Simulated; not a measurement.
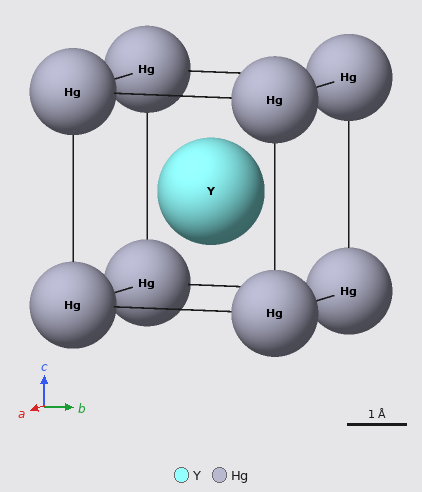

*The structure (spheres-only view of the cell of the calculation, seen slightly off an axis).*

# Run report: YHg, single-point calculation

System: YHg (Pm-3m, 2 atoms in the cell).
Method: DFT PBE, scalar-relativistic, plane waves, PAW, no spin polarisation.

The structure derives from an entry of the Crystallography Open Database.

Input file
```yaml
crystal:
  lattice:
    - [3.68, 0.0, 0.0]
    - [0.0, 3.68, 0.0]
    - [0.0, 0.0, 3.68]
  atoms:
    - { symbol: "Y", position: [0.5, 0.5, 0.5] }
    - { symbol: Hg, position: [0.0, 0.0, 0.0] }
basis:
  ecutwfc: 420
kpoints:
  mp_grid: { grid: [6, 6, 6] }
hamiltonian:
  xc: pbe
scf:
  occupations: { method: gaussian, width: 0.1 }
output:
  forces: true
  stress: true
  eigenvalues: true
```

Hardware: 1 thread of AMD EPYC (Zen 5), 192 GiB of memory available, shared host.

Launch command:
```bash
dft run input.yaml --threads 1 --pin off --max-ram 2560MiB --backend cpu --events-out ev --progress --plain --runs-dir out
```

Output
```
Engine: dft, x86_64-unknown-linux-gnu
Pseudopotentials: kind: paw
Pseudopotential: Y, paw, valence charge 11, recommended cutoff 420 eV (normal), Y.paw
Pseudopotential: Hg, paw, valence charge 20, recommended cutoff 420 eV (normal), Hg.paw
Functional definition: PBE
  parameter kappa = 0.804
  parameter beta = 0.06672455060314922
  exchange = pbe_x(kappa = kappa, mu = beta*pi^2/3)
  correlation = pbe_c(beta = beta)
Crystal: 2 atoms, lattice volume = 49.836 Å³
Basis set: ecut = 420 eV, 949 PW (Γ), exchange–correlation on 50×50×50 points (8 copies of the dense FFT grid, shifted against one another)
Bands: 20, of which v1, the nominal top of the filled ones, is band 16 counted from 1 (15 counted from 0)
Symmetry: 48 space group operations
Space group: Pm-3m (ITA 221), of the structure as read, at distance tolerance 3.7e-5 Å
k-points: 20 of 216
Non-local potential: Y, projectors of the file, l = 0: 3, l = 1: 2, l = 2: 2, l = 3: 1
Non-local potential: Hg, projectors of the file, l = 0: 3, l = 1: 2, l = 2: 2, l = 3: 1
PAW form: soft (Blöchl's): semilocal exchange-correlation on the pseudo side does not see the compensation charge
PAW one-centre angular grid: Y, 590 points (default); XC on 64 Gauss nodes
PAW one-centre angular grid: Hg, 590 points (default); XC on 64 Gauss nodes
Initial density: superposition of atomic densities (neutral atoms: chi_scale 0, normalization atom), corrected by the library's trained network
Initial wavefunctions: pseudopotential atomic-orbital guess
Functional: x = pbe(κ = 0.804, μ = 0.2195149727645171), c = pbe(β = 0.06672455060314922)
SCF iter   1: F=—  HF=-17663.171315 eV  |F-HF|=—  |Δ(HF+E_count)|=         —  Δρ=2.55e-3  dr2=2.51e-3  ethr=1.77e-3  ⟨swp⟩=5.2  Hψ=1605  notcnv=0
preconditioner: auto → Kerker (q_TF=auto, 2.521 Å⁻¹)  [metal: Δε(μ)=0.067 eV  Ē_g=13.229 eV  σ=0.100 eV  W_gap=0.34  n_scr=18 (ndim 8)  ℏωp=24.1 eV  f_vac=0.000  D(μ)=2.46/eV (n_scr^D=26)]
SCF iter   2: F=—  HF=-17663.172462 eV  |F-HF|=—  |Δ(HF+E_count)|=   1.15e-3  Δρ=1.55e-3  dr2=9.14e-4  ethr=8.11e-6  ⟨swp⟩=2.1  Hψ=695  notcnv=0
SCF iter   3: F=—  HF=-17663.172638 eV  |F-HF|=—  |Δ(HF+E_count)|=   1.76e-4  Δρ=3.47e-4  dr2=5.85e-5  ethr=2.95e-6  ⟨swp⟩=1.6  Hψ=473  notcnv=0
SCF iter   4: F=—  HF=-17663.172635 eV  |F-HF|=—  |Δ(HF+E_count)|=   3.81e-6  Δρ=9.10e-5  dr2=3.00e-6  ethr=1.89e-7  ⟨swp⟩=2.4  Hψ=571  notcnv=0
SCF iter   5: F=—  HF=-17663.172635 eV  |F-HF|=—  |Δ(HF+E_count)|=   6.43e-7  Δρ=2.00e-5  dr2=2.47e-7  ethr=9.69e-9  ⟨swp⟩=2.7  Hψ=705  notcnv=0
SCF iter   6: F=-17663.172635 eV  HF=-17663.172635 eV  |F-HF|=2.46e-9  |Δ(HF+E_count)|=   8.76e-9  Δρ=4.13e-6  dr2=1.17e-8  ethr=3.23e-10  ⟨swp⟩=4.2  Hψ=1291  notcnv=0
SCF 1 converged in 6 iterations: F = -17663.172635 eV  dr2 = 1.17e-8
  greatest PAW one-centre occupation: 1.000 electrons in one spin orbital (limit 2), on the Hg atom at site 1 (counted from 0), in its partial waves of l = 0
SCF converged after 6 iterations
Free energy (F): -17663.172635 eV
Harris-Foulkes:  -17663.172635 eV  (|F-HF|=2.46e-9)
Internal energy: -17663.160270 eV  (E = F + TS)
E sigma→0 (E₀):  -17663.166453 eV
Entropy (-TS):   -0.012365 eV (-6.183 meV/atom)
Fermi energy:    14.007541 eV
--- Per-component energies (eV) ---
  E_band       = -495.475174
  E_kinetic    = 909.756734
  E_local      = -3323.199434  (includes V_loc(G=0)·N_el)
  E_nonlocal   = 118.760266
  E_hartree    = 1377.654824
  E_xc         = -395.790188
  E_vxc        = -464.143540  (∫ρ·V_xc dr)
  E_paw        = -12767.876307  (= ΣΔE_a)
  E_vpaw       = -491.961123  (= ΣTr[D̂ρ^β])
  E_aug_tail   = 0.000922  (compensation charges beyond the density's cutoff)
  E_ewald      = -3582.467087
  E_smearing   = -0.012365  (= −TS)
  E_closure    = 0.000000  (closes the sum)
  Σ components = -17663.172635   (vs F -17663.172635, Δ=0.00e0)
--- Forces (eV/Å), atoms counted from 1 ---
  atom   1  Y      0.00000000    -0.00000000    -0.00000000
  atom   2  Hg    -0.00000000     0.00000000     0.00000000
  max |Σ_I F_I| component: 2.41e-29 eV/Å
--- Stress (GPa, compression-positive) ---
        2.616793       0.000000      -0.000000
        0.000000       2.616793       0.000000
        0.000000       0.000000       2.616793
  P = ⅓ Tr σ = 2.6168 GPa (26.168 kbar)
--- Band table (eV; the first three rows and the last of 20) ---
  k-point 0: bands = ["-101.5402", "-49.9470", "-49.9470", "-49.9470", "-29.2174", "-9.1062", "-9.1062", "-9.1062", "5.9593", "6.1410", "6.1410", "6.7249", "6.7249", "6.7249", "14.2006", "14.2006", "17.7620", "17.7620", "17.7620", "18.3928"]
  k-point 1: bands = ["-101.5402", "-49.9477", "-49.9470", "-49.9470", "-29.2132", "-9.1734", "-9.1018", "-9.1018", "6.1792", "6.2128", "6.4167", "6.6962", "6.6962", "6.7404", "13.9116", "14.1396", "16.4181", "16.4181", "17.2584", "17.6957"]
  k-point 2: bands = ["-101.5402", "-49.9490", "-49.9469", "-49.9469", "-29.2049", "-9.3046", "-9.0930", "-9.0930", "6.2578", "6.4309", "6.6404", "6.6404", "6.7718", "7.6047", "12.0895", "14.0123", "15.3560", "15.3560", "17.5642", "17.6764"]
  k-point 19: bands = ["-101.5401", "-49.9493", "-49.9493", "-49.9493", "-29.1699", "-9.2999", "-9.2999", "-9.2999", "6.4017", "6.4017", "6.4017", "7.1429", "7.1429", "11.9493", "11.9493", "11.9493", "12.0471", "18.8331", "18.8331", "19.3520"]
```

Key numbers

```tsv
quantity	value
outcome	converged
space group (tolerance 0.01 Å)	Pm-3m (221)
electrons treated	31
free energy	−17663.1726 eV
Fermi energy	14.008 eV
gap on the k-point mesh	none (metallic)
pressure	2.62 GPa
largest force (length of the vector)	under 0.001 eV/Å
wall time	0.64 s
peak memory	0.33 GiB
```

Spin–orbit coupling is left out, which matters for Hg.
